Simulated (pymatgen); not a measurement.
# LiNiBO₃ with part of its Ni replaced by Mn

LiNiBO₃ in the monoclinic space group P2₁/c, with a = 3.100 Å, b = 9.419 Å, c = 9.387 Å and β = 107.3° (computed by DFT). Kinematic patterns for neutrons of 1.1545 Å, with 50 % of the Ni atoms replaced at random by Mn. Each pattern is scaled to its strongest line.

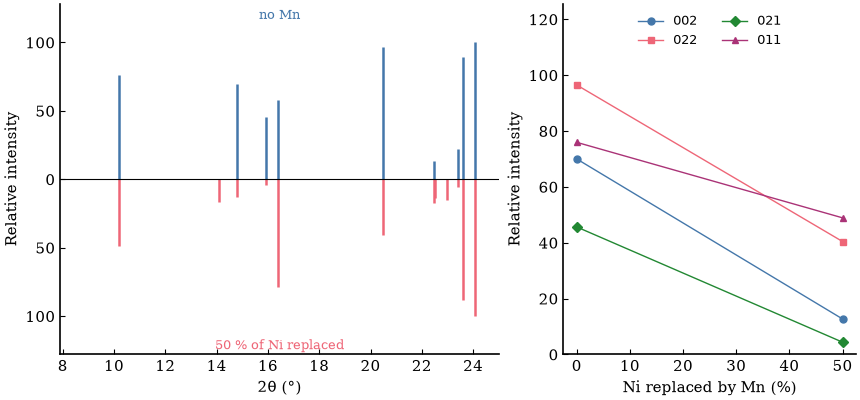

(002) at 14.80° changes most, from 70 % of the strongest line to 13 %. For neutrons Ni has a scattering length of 10.3 fm and Mn one of −3.7 fm, so the site's average goes to 3.3 fm. The cell was kept fixed, so the lines stay where they are; in a real solid solution the lattice constants would change too and shift them. The run says nothing on whether this crystal structure is the stable one.

What the underlying runs cost (pymatgen, neutron powder pattern, LiNiBO3): 2 runs, 1.2 s each, on 1 thread of Arm Neoverse V2, shared host.
